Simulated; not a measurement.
**BSi (doublet): PBE, BLYP, r2SCAN, B97M-V, PBE0, B3LYP, wB97M-V over vertical spin and charge gaps, def2-QZVPP**

Aim: run BSi (doublet) with these functionals over vertical spin and charge gaps, and hold them against the top wave-function level at the same points.

Program: an electronic-structure code, Gaussian basis. Level of theory: def2-QZVPP, all electrons in the functionals. These are calculated values, not measurements.

The runs, in order: PBE, BLYP, r2SCAN, B97M-V, PBE0, B3LYP, wB97M-V, at charge 0, doublet; charge 0, quartet; charge 1, singlet; charge 1, triplet.

2 further runs of the same task are left out: 2 set aside as unsound or not needed.

## Step 1: The system

The geometry is a PBE0/def2-TZVP stationary point (not a proven minimum).

2 atoms, charge 0, spin multiplicity 2.

Atoms are counted from 1 here; the program's logs count them from 0.

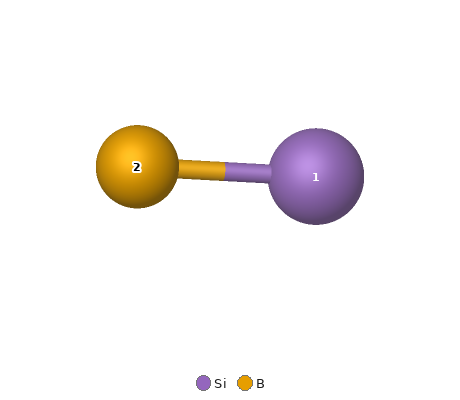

The structure; silicon purple, boron amber; atoms are numbered from 1 in the order of the file.

Coordinates:

```xyz
2

Si    0.0000    0.0000    0.0000
B     0.0000    0.0000    1.9192
```

No dispersion term is added; B97M-V, wB97M-V hold VV10 nonlocal correlation. B3LYP takes the VWN-RPA correlation.

The geometry shown and the zero of energy belong to the point charge 0, doublet. The yardstick, UCCSD(T), and other wave-function levels (R restricted, U unrestricted, valence and pair active spaces) come from earlier runs.

## Step 2: PBE, charge 0, doublet

in.yaml reads:

```yaml
crystal:
  periodic: [false, false, false]
  atoms:
    - {symbol: Si, position_ang: [0.000000, 0.000000, 0.000000]}
    - {symbol: B, position_ang: [0.000000, 0.000000, 1.919159]}
basis:
  gaussian: {orbitals: "def2-QZVPP.json"}
magnetization: {spin_polarized: true, initial_magnetization: 1}
hamiltonian: {xc: {name: PBE}}
output: {orbitals: {seedname: orbitals}}
```

On the command line:

```console
> dft run in.yaml --threads 2 --pin off --events-out ev --progress --plain --max-ram 24576MiB --backend cuda --devices 0, --max-vram 18GiB
```

The log of the run (excerpt; [...] marks lines left out):

```text
Functional definition: PBE
  name "PBE"
  cite "Perdew, Burke & Ernzerhof, Phys. Rev. Lett. 77, 3865 (1996) doi:10.1103/PhysRevLett.77.3865"
  parent pbe
[...]
546 factors; their error is unknown
[...]
mean field -8543.58273356 eV, -313.9708744099 hartree, gradient 4.3e-6 eV, S^2 1.767673; 12 other end points of the search recorded, 0 dependent functions left out
reference -8543.58276888 eV, -313.9708757079 hartree; 10, 9 occupied and 117, 118 virtual orbitals, 546 factors
Total energy: -8543.58276888 eV, -313.9708757079 hartree
```

It took 13 s on 1 × H100 (card shared with other runs) with 2 threads of AMD EPYC 7R13, shared host; peak host memory 0.78 GiB.

From the report: ⟨S²⟩ of the determinant 1.768 (pure doublet: 0.75). The determinant is far from a pure spin state, so its energy mixes those of several spin states (harmless only where they are near-degenerate, as at dissociation).

## Step 3: PBE, charge 0, quartet

in.yaml: that of step 2 with these lines changed.

```diff
@@ -7,3 +7,3 @@
   gaussian: {orbitals: "def2-QZVPP.json"}
-magnetization: {spin_polarized: true, initial_magnetization: 1}
+magnetization: {spin_polarized: true, initial_magnetization: 3}
 hamiltonian: {xc: {name: PBE}}
```

The command is unchanged.

The log of the run (excerpt; [...] marks lines left out):

```text
Functional definition: PBE
  name "PBE"
  cite "Perdew, Burke & Ernzerhof, Phys. Rev. Lett. 77, 3865 (1996) doi:10.1103/PhysRevLett.77.3865"
  parent pbe
[...]
546 factors; their error is unknown
[...]
mean field -8543.90464571 eV, -313.9827044633 hartree, gradient 1.7e-5 eV, S^2 3.752395; 0 other end points of the search recorded, 0 dependent functions left out
reference -8543.90468328 eV, -313.9827058440 hartree; 11, 8 occupied and 116, 119 virtual orbitals, 546 factors
Total energy: -8543.90468328 eV, -313.9827058440 hartree
```

Wall time 5.5 s (1 × H100 (card shared with other runs) with 2 threads of AMD EPYC 7R13, shared host); peak host memory 0.77 GiB.

From the report: ⟨S²⟩ of the determinant 3.752 (pure quartet: 3.75).

From charge 0, doublet: -0.322 eV.

## Step 4: PBE, charge 1, singlet

in.yaml: that of step 3 with these lines changed.

```diff
@@ -7,3 +7,4 @@
   gaussian: {orbitals: "def2-QZVPP.json"}
-magnetization: {spin_polarized: true, initial_magnetization: 3}
+total_charge: 1
+magnetization: {spin_polarized: true, initial_magnetization: 0}
 hamiltonian: {xc: {name: PBE}}
```

Same command.

The log of the run (excerpt; [...] marks lines left out):

```text
Functional definition: PBE
  name "PBE"
  cite "Perdew, Burke & Ernzerhof, Phys. Rev. Lett. 77, 3865 (1996) doi:10.1103/PhysRevLett.77.3865"
  parent pbe
[...]
546 factors; their error is unknown
[...]
mean field -8534.73727216 eV, -313.6458096992 hartree, gradient 8.5e-6 eV, S^2 1.008090; 12 other end points of the search recorded, 0 dependent functions left out
reference -8534.73731155 eV, -313.6458111469 hartree; 9, 9 occupied and 118, 118 virtual orbitals, 546 factors
Total energy: -8534.73731155 eV, -313.6458111469 hartree
```

It took 16 s on 1 × H100 (card shared with other runs) with 2 threads of AMD EPYC 7R13, shared host; peak host memory 0.77 GiB.

From the report: ⟨S²⟩ of the determinant 1.008 (pure singlet: 0.00). The determinant is far from a pure spin state, so its energy mixes those of several spin states (harmless only where they are near-degenerate, as at dissociation).

From charge 0, doublet: +8.845 eV.

## Step 5: PBE, charge 1, triplet

in.yaml: that of step 4 with these lines changed.

```diff
@@ -8,3 +8,3 @@
 total_charge: 1
-magnetization: {spin_polarized: true, initial_magnetization: 0}
+magnetization: {spin_polarized: true, initial_magnetization: 2}
 hamiltonian: {xc: {name: PBE}}
```

Launched as before.

The log of the run (excerpt; [...] marks lines left out):

```text
Functional definition: PBE
  name "PBE"
  cite "Perdew, Burke & Ernzerhof, Phys. Rev. Lett. 77, 3865 (1996) doi:10.1103/PhysRevLett.77.3865"
  parent pbe
[...]
546 factors; their error is unknown
[...]
mean field -8534.96001403 eV, -313.6539953118 hartree, gradient 6.8e-6 eV, S^2 2.061353; 6 other end points of the search recorded, 0 dependent functions left out
reference -8534.96005599 eV, -313.6539968538 hartree; 10, 8 occupied and 117, 119 virtual orbitals, 546 factors
Total energy: -8534.96005599 eV, -313.6539968538 hartree
```

Wall time 9.5 s (1 × H100 (card shared with other runs) with 2 threads of AMD EPYC 7R13, shared host); peak host memory 0.78 GiB.

From the report: ⟨S²⟩ of the determinant 2.061 (pure triplet: 2.00).

From charge 0, doublet: +8.623 eV.

## Step 6: BLYP, charge 0, doublet

in.yaml reads:

```yaml
crystal:
  periodic: [false, false, false]
  atoms:
    - {symbol: Si, position_ang: [0.000000, 0.000000, 0.000000]}
    - {symbol: B, position_ang: [0.000000, 0.000000, 1.919159]}
basis:
  gaussian: {orbitals: "def2-QZVPP.json"}
magnetization: {spin_polarized: true, initial_magnetization: 1}
hamiltonian: {xc: {name: BLYP}}
```

Same command.

The log of the run (excerpt; [...] marks lines left out):

```text
Functional definition: BLYP
  name "BLYP"
  cite "Becke, Phys. Rev. A 38, 3098 (1988) doi:10.1103/PhysRevA.38.3098"
  cite "Lee, Yang & Parr, Phys. Rev. B 37, 785 (1988) doi:10.1103/PhysRevB.37.785"
[...]
546 factors; their error is unknown
[...]
mean field -8548.63029966 eV, -314.1563690429 hartree, gradient 1.7e-6 eV, S^2 1.762938; 13 other end points of the search recorded, 0 dependent functions left out
reference -8548.63054274 eV, -314.1563779757 hartree; 10, 9 occupied and 117, 118 virtual orbitals, 546 factors
Total energy: -8548.63054274 eV, -314.1563779757 hartree
```

Run time: 12 s. Hardware: 1 × H100 (card shared with other runs) with 2 threads of AMD EPYC 7R13, shared host; peak host memory 0.78 GiB.

From the report: ⟨S²⟩ of the determinant 1.763 (pure doublet: 0.75). The determinant is far from a pure spin state, so its energy mixes those of several spin states (harmless only where they are near-degenerate, as at dissociation).

## Step 7: BLYP, charge 0, quartet

in.yaml: that of step 6 with these lines changed.

```diff
@@ -7,3 +7,3 @@
   gaussian: {orbitals: "def2-QZVPP.json"}
-magnetization: {spin_polarized: true, initial_magnetization: 1}
+magnetization: {spin_polarized: true, initial_magnetization: 3}
 hamiltonian: {xc: {name: BLYP}}
```

Launched as before.

The log of the run (excerpt; [...] marks lines left out):

```text
Functional definition: BLYP
  name "BLYP"
  cite "Becke, Phys. Rev. A 38, 3098 (1988) doi:10.1103/PhysRevA.38.3098"
  cite "Lee, Yang & Parr, Phys. Rev. B 37, 785 (1988) doi:10.1103/PhysRevB.37.785"
[...]
546 factors; their error is unknown
[...]
mean field -8548.89360817 eV, -314.1660454521 hartree, gradient 1.2e-5 eV, S^2 3.752274; 0 other end points of the search recorded, 0 dependent functions left out
reference -8548.89385332 eV, -314.1660544613 hartree; 11, 8 occupied and 116, 119 virtual orbitals, 546 factors
Total energy: -8548.89385332 eV, -314.1660544613 hartree
```

Run time: 3.9 s. Hardware: 1 × H100 (card shared with other runs) with 2 threads of AMD EPYC 7R13, shared host; peak host memory 0.77 GiB.

From the report: ⟨S²⟩ of the determinant 3.752 (pure quartet: 3.75).

From charge 0, doublet: -0.263 eV.

## Step 8: BLYP, charge 1, singlet

in.yaml: that of step 7 with these lines changed.

```diff
@@ -7,3 +7,4 @@
   gaussian: {orbitals: "def2-QZVPP.json"}
-magnetization: {spin_polarized: true, initial_magnetization: 3}
+total_charge: 1
+magnetization: {spin_polarized: true, initial_magnetization: 0}
 hamiltonian: {xc: {name: BLYP}}
```

Same command.

The log of the run (excerpt; [...] marks lines left out):

```text
Functional definition: BLYP
  name "BLYP"
  cite "Becke, Phys. Rev. A 38, 3098 (1988) doi:10.1103/PhysRevA.38.3098"
  cite "Lee, Yang & Parr, Phys. Rev. B 37, 785 (1988) doi:10.1103/PhysRevB.37.785"
[...]
546 factors; their error is unknown
[...]
mean field -8540.00121955 eV, -313.8392561978 hartree, gradient 3.1e-6 eV, S^2 1.006147; 15 other end points of the search recorded, 0 dependent functions left out
reference -8540.00147902 eV, -313.8392657332 hartree; 9, 9 occupied and 118, 118 virtual orbitals, 546 factors
Total energy: -8540.00147902 eV, -313.8392657332 hartree
```

It took 8 s on 1 × H100 (card shared with other runs) with 2 threads of AMD EPYC 7R13, shared host; peak host memory 0.77 GiB.

From the report: ⟨S²⟩ of the determinant 1.006 (pure singlet: 0.00). The determinant is far from a pure spin state, so its energy mixes those of several spin states (harmless only where they are near-degenerate, as at dissociation).

From charge 0, doublet: +8.629 eV.

## Step 9: BLYP, charge 1, triplet

in.yaml: that of step 8 with these lines changed.

```diff
@@ -8,3 +8,3 @@
 total_charge: 1
-magnetization: {spin_polarized: true, initial_magnetization: 0}
+magnetization: {spin_polarized: true, initial_magnetization: 2}
 hamiltonian: {xc: {name: BLYP}}
```

The command is unchanged.

The log of the run (excerpt; [...] marks lines left out):

```text
Functional definition: BLYP
  name "BLYP"
  cite "Becke, Phys. Rev. A 38, 3098 (1988) doi:10.1103/PhysRevA.38.3098"
  cite "Lee, Yang & Parr, Phys. Rev. B 37, 785 (1988) doi:10.1103/PhysRevB.37.785"
[...]
546 factors; their error is unknown
[...]
mean field -8540.16217013 eV, -313.8451710226 hartree, gradient 8.8e-6 eV, S^2 2.029289; 12 other end points of the search recorded, 0 dependent functions left out
reference -8540.16243101 eV, -313.8451806097 hartree; 10, 8 occupied and 117, 119 virtual orbitals, 546 factors
Total energy: -8540.16243101 eV, -313.8451806097 hartree
```

Wall time 13 s (1 × H100 (card shared with other runs) with 2 threads of AMD EPYC 7R13, shared host); peak host memory 0.78 GiB.

From the report: ⟨S²⟩ of the determinant 2.029 (pure triplet: 2.00).

From charge 0, doublet: +8.468 eV.

## Step 10: r2SCAN, charge 0, doublet

in.yaml reads:

```yaml
crystal:
  periodic: [false, false, false]
  atoms:
    - {symbol: Si, position_ang: [0.000000, 0.000000, 0.000000]}
    - {symbol: B, position_ang: [0.000000, 0.000000, 1.919159]}
basis:
  gaussian: {orbitals: "def2-QZVPP.json"}
magnetization: {spin_polarized: true, initial_magnetization: 1}
hamiltonian: {xc: {name: r2SCAN}}
```

The command is unchanged.

The log of the run (excerpt; [...] marks lines left out):

```text
Functional definition: r2SCAN
  name "r2SCAN"
  cite "Furness, Kaplan, Ning, Perdew & Sun, J. Phys. Chem. Lett. 11, 8208 (2020) doi:10.1021/acs.jpclett.0c02405"
  cite "Furness, Kaplan, Ning, Perdew & Sun, J. Phys. Chem. Lett. 11, 9248 (2020) doi:10.1021/acs.jpclett.0c03077"
  parent r2scan
[...]
546 factors; their error is unknown
[...]
mean field -8547.51683957 eV, -314.1154501391 hartree, gradient 2.2e-6 eV, S^2 1.774089; 11 other end points of the search recorded, 0 dependent functions left out
reference -8547.51685597 eV, -314.1154507419 hartree; 10, 9 occupied and 117, 118 virtual orbitals, 546 factors
Total energy: -8547.51685597 eV, -314.1154507419 hartree
```

Run time: 24 s. Hardware: 1 × H100 (card shared with other runs) with 2 threads of AMD EPYC 7R13, shared host; peak host memory 0.78 GiB.

From the report: ⟨S²⟩ of the determinant 1.774 (pure doublet: 0.75). The determinant is far from a pure spin state, so its energy mixes those of several spin states (harmless only where they are near-degenerate, as at dissociation).

## Step 11: r2SCAN, charge 0, quartet

in.yaml: that of step 10 with these lines changed.

```diff
@@ -7,3 +7,3 @@
   gaussian: {orbitals: "def2-QZVPP.json"}
-magnetization: {spin_polarized: true, initial_magnetization: 1}
+magnetization: {spin_polarized: true, initial_magnetization: 3}
 hamiltonian: {xc: {name: r2SCAN}}
```

Same command.

The log of the run (excerpt; [...] marks lines left out):

```text
Functional definition: r2SCAN
  name "r2SCAN"
  cite "Furness, Kaplan, Ning, Perdew & Sun, J. Phys. Chem. Lett. 11, 8208 (2020) doi:10.1021/acs.jpclett.0c02405"
  cite "Furness, Kaplan, Ning, Perdew & Sun, J. Phys. Chem. Lett. 11, 9248 (2020) doi:10.1021/acs.jpclett.0c03077"
  parent r2scan
[...]
546 factors; their error is unknown
[...]
mean field -8547.78406969 eV, -314.1252706651 hartree, gradient 4.8e-5 eV, S^2 3.754778; 0 other end points of the search recorded, 0 dependent functions left out
reference -8547.78408622 eV, -314.1252712724 hartree; 11, 8 occupied and 116, 119 virtual orbitals, 546 factors
Total energy: -8547.78408622 eV, -314.1252712724 hartree
```

Run time: 4.8 s. Hardware: 1 × H100 (card shared with other runs) with 2 threads of AMD EPYC 7R13, shared host; peak host memory 0.78 GiB.

From the report: ⟨S²⟩ of the determinant 3.755 (pure quartet: 3.75).

From charge 0, doublet: -0.267 eV.

## Step 12: r2SCAN, charge 1, singlet

in.yaml: that of step 11 with these lines changed.

```diff
@@ -7,3 +7,4 @@
   gaussian: {orbitals: "def2-QZVPP.json"}
-magnetization: {spin_polarized: true, initial_magnetization: 3}
+total_charge: 1
+magnetization: {spin_polarized: true, initial_magnetization: 0}
 hamiltonian: {xc: {name: r2SCAN}}
```

Same command.

The log of the run (excerpt; [...] marks lines left out):

```text
Functional definition: r2SCAN
  name "r2SCAN"
  cite "Furness, Kaplan, Ning, Perdew & Sun, J. Phys. Chem. Lett. 11, 8208 (2020) doi:10.1021/acs.jpclett.0c02405"
  cite "Furness, Kaplan, Ning, Perdew & Sun, J. Phys. Chem. Lett. 11, 9248 (2020) doi:10.1021/acs.jpclett.0c03077"
  parent r2scan
[...]
546 factors; their error is unknown
[...]
mean field -8538.48344363 eV, -313.7834789614 hartree, gradient 1.5e-6 eV, S^2 1.168920; 17 other end points of the search recorded, 0 dependent functions left out
reference -8538.48345892 eV, -313.7834795233 hartree; 9, 9 occupied and 118, 118 virtual orbitals, 546 factors
Total energy: -8538.48345892 eV, -313.7834795233 hartree
```

Wall time 9 s (1 × H100 (card shared with other runs) with 2 threads of AMD EPYC 7R13, shared host); peak host memory 0.79 GiB.

From the report: ⟨S²⟩ of the determinant 1.169 (pure singlet: 0.00). The determinant is far from a pure spin state, so its energy mixes those of several spin states (harmless only where they are near-degenerate, as at dissociation).

From charge 0, doublet: +9.033 eV.

## Step 13: r2SCAN, charge 1, triplet

in.yaml: that of step 12 with these lines changed.

```diff
@@ -8,3 +8,3 @@
 total_charge: 1
-magnetization: {spin_polarized: true, initial_magnetization: 0}
+magnetization: {spin_polarized: true, initial_magnetization: 2}
 hamiltonian: {xc: {name: r2SCAN}}
```

The command is unchanged.

The log of the run (excerpt; [...] marks lines left out):

```text
Functional definition: r2SCAN
  name "r2SCAN"
  cite "Furness, Kaplan, Ning, Perdew & Sun, J. Phys. Chem. Lett. 11, 8208 (2020) doi:10.1021/acs.jpclett.0c02405"
  cite "Furness, Kaplan, Ning, Perdew & Sun, J. Phys. Chem. Lett. 11, 9248 (2020) doi:10.1021/acs.jpclett.0c03077"
  parent r2scan
[...]
546 factors; their error is unknown
[...]
mean field -8538.73758230 eV, -313.7928183853 hartree, gradient 7.9e-6 eV, S^2 2.282385; 7 other end points of the search recorded, 0 dependent functions left out
reference -8538.73759826 eV, -313.7928189718 hartree; 10, 8 occupied and 117, 119 virtual orbitals, 546 factors
Total energy: -8538.73759826 eV, -313.7928189718 hartree
```

Run time: 8 s. Hardware: 1 × H100 (card shared with other runs) with 2 threads of AMD EPYC 7R13, shared host; peak host memory 0.79 GiB.

From the report: ⟨S²⟩ of the determinant 2.282 (pure triplet: 2.00).

From charge 0, doublet: +8.779 eV.

## Step 14: B97M-V, charge 0, doublet

in.yaml reads:

```yaml
crystal:
  periodic: [false, false, false]
  atoms:
    - {symbol: Si, position_ang: [0.000000, 0.000000, 0.000000]}
    - {symbol: B, position_ang: [0.000000, 0.000000, 1.919159]}
basis:
  gaussian: {orbitals: "def2-QZVPP.json"}
magnetization: {spin_polarized: true, initial_magnetization: 1}
hamiltonian: {xc: {name: B97M-V}}
```

Same command.

The log of the run (excerpt; [...] marks lines left out):

```text
Functional definition: B97M-V
  name "B97M-V"
  cite "Mardirossian & Head-Gordon, J. Chem. Phys. 142, 074111 (2015) doi:10.1063/1.4907719"
  cite "Becke, J. Chem. Phys. 107, 8554 (1997) doi:10.1063/1.475007"
  cite "Vydrov & Van Voorhis, J. Chem. Phys. 133, 244103 (2010) doi:10.1063/1.3521275"
  # Of w^i u^j: cxij and so on, Table III.
[...]
  gx(w, u) = cx00 + cx01*u + cx02*u^2 + (cx10 + cx11*u)*w
[...]
  gos(w, u) = cos00 + cos01*u + cos03*u^3 + cos10*w + cos32*w^3*u^2
[...]
      + integral(e_c_pw_mod_opposite_spin*gos(b97_w_opposite, b97_u_opposite)) + vv10(b, c)
546 factors; their error is unknown
[...]
mean field -8546.79524970 eV, -314.0889322006 hartree, gradient 7.2e-7 eV, S^2 1.760745; 13 other end points of the search recorded, 0 dependent functions left out
reference -8546.79529876 eV, -314.0889340034 hartree; 10, 9 occupied and 117, 118 virtual orbitals, 546 factors
Total energy: -8546.79529876 eV, -314.0889340034 hartree
```

Run time: 46 s. Hardware: 1 × H100 (card shared with other runs) with 2 threads of AMD EPYC 7R13, shared host; peak host memory 0.82 GiB.

From the report: ⟨S²⟩ of the determinant 1.761 (pure doublet: 0.75). The determinant is far from a pure spin state, so its energy mixes those of several spin states (harmless only where they are near-degenerate, as at dissociation).

## Step 15: B97M-V, charge 0, quartet

in.yaml: that of step 14 with these lines changed.

```diff
@@ -7,3 +7,3 @@
   gaussian: {orbitals: "def2-QZVPP.json"}
-magnetization: {spin_polarized: true, initial_magnetization: 1}
+magnetization: {spin_polarized: true, initial_magnetization: 3}
 hamiltonian: {xc: {name: B97M-V}}
```

Same command.

The log of the run (excerpt; [...] marks lines left out):

```text
Functional definition: B97M-V
  name "B97M-V"
  cite "Mardirossian & Head-Gordon, J. Chem. Phys. 142, 074111 (2015) doi:10.1063/1.4907719"
  cite "Becke, J. Chem. Phys. 107, 8554 (1997) doi:10.1063/1.475007"
  cite "Vydrov & Van Voorhis, J. Chem. Phys. 133, 244103 (2010) doi:10.1063/1.3521275"
  # Of w^i u^j: cxij and so on, Table III.
[...]
  gx(w, u) = cx00 + cx01*u + cx02*u^2 + (cx10 + cx11*u)*w
[...]
  gos(w, u) = cos00 + cos01*u + cos03*u^3 + cos10*w + cos32*w^3*u^2
[...]
      + integral(e_c_pw_mod_opposite_spin*gos(b97_w_opposite, b97_u_opposite)) + vv10(b, c)
546 factors; their error is unknown
[...]
mean field -8547.27291058 eV, -314.1064859142 hartree, gradient 4.5e-5 eV, S^2 3.756328; 0 other end points of the search recorded, 0 dependent functions left out
reference -8547.27296316 eV, -314.1064878466 hartree; 11, 8 occupied and 116, 119 virtual orbitals, 546 factors
Total energy: -8547.27296316 eV, -314.1064878466 hartree
```

Wall time 2.8 s (1 × H100 (card shared with other runs) with 2 threads of AMD EPYC 7R13, shared host); peak host memory 0.81 GiB.

From the report: ⟨S²⟩ of the determinant 3.756 (pure quartet: 3.75).

From charge 0, doublet: -0.478 eV.

## Step 16: B97M-V, charge 1, singlet

in.yaml: that of step 15 with these lines changed.

```diff
@@ -7,3 +7,4 @@
   gaussian: {orbitals: "def2-QZVPP.json"}
-magnetization: {spin_polarized: true, initial_magnetization: 3}
+total_charge: 1
+magnetization: {spin_polarized: true, initial_magnetization: 0}
 hamiltonian: {xc: {name: B97M-V}}
```

The command is unchanged.

The log of the run (excerpt; [...] marks lines left out):

```text
Functional definition: B97M-V
  name "B97M-V"
  cite "Mardirossian & Head-Gordon, J. Chem. Phys. 142, 074111 (2015) doi:10.1063/1.4907719"
  cite "Becke, J. Chem. Phys. 107, 8554 (1997) doi:10.1063/1.475007"
  cite "Vydrov & Van Voorhis, J. Chem. Phys. 133, 244103 (2010) doi:10.1063/1.3521275"
  # Of w^i u^j: cxij and so on, Table III.
[...]
  gx(w, u) = cx00 + cx01*u + cx02*u^2 + (cx10 + cx11*u)*w
[...]
  gos(w, u) = cos00 + cos01*u + cos03*u^3 + cos10*w + cos32*w^3*u^2
[...]
      + integral(e_c_pw_mod_opposite_spin*gos(b97_w_opposite, b97_u_opposite)) + vv10(b, c)
546 factors; their error is unknown
[...]
mean field -8537.92991075 eV, -313.7631370033 hartree, gradient 5.6e-6 eV, S^2 1.007910; 12 other end points of the search recorded, 0 dependent functions left out
reference -8537.92996837 eV, -313.7631391209 hartree; 9, 9 occupied and 118, 118 virtual orbitals, 546 factors
Total energy: -8537.92996837 eV, -313.7631391209 hartree
```

Wall time 16 s (1 × H100 (card shared with other runs) with 2 threads of AMD EPYC 7R13, shared host); peak host memory 0.83 GiB.

From the report: ⟨S²⟩ of the determinant 1.008 (pure singlet: 0.00). The determinant is far from a pure spin state, so its energy mixes those of several spin states (harmless only where they are near-degenerate, as at dissociation).

From charge 0, doublet: +8.865 eV.

[end of part 1 of 2]
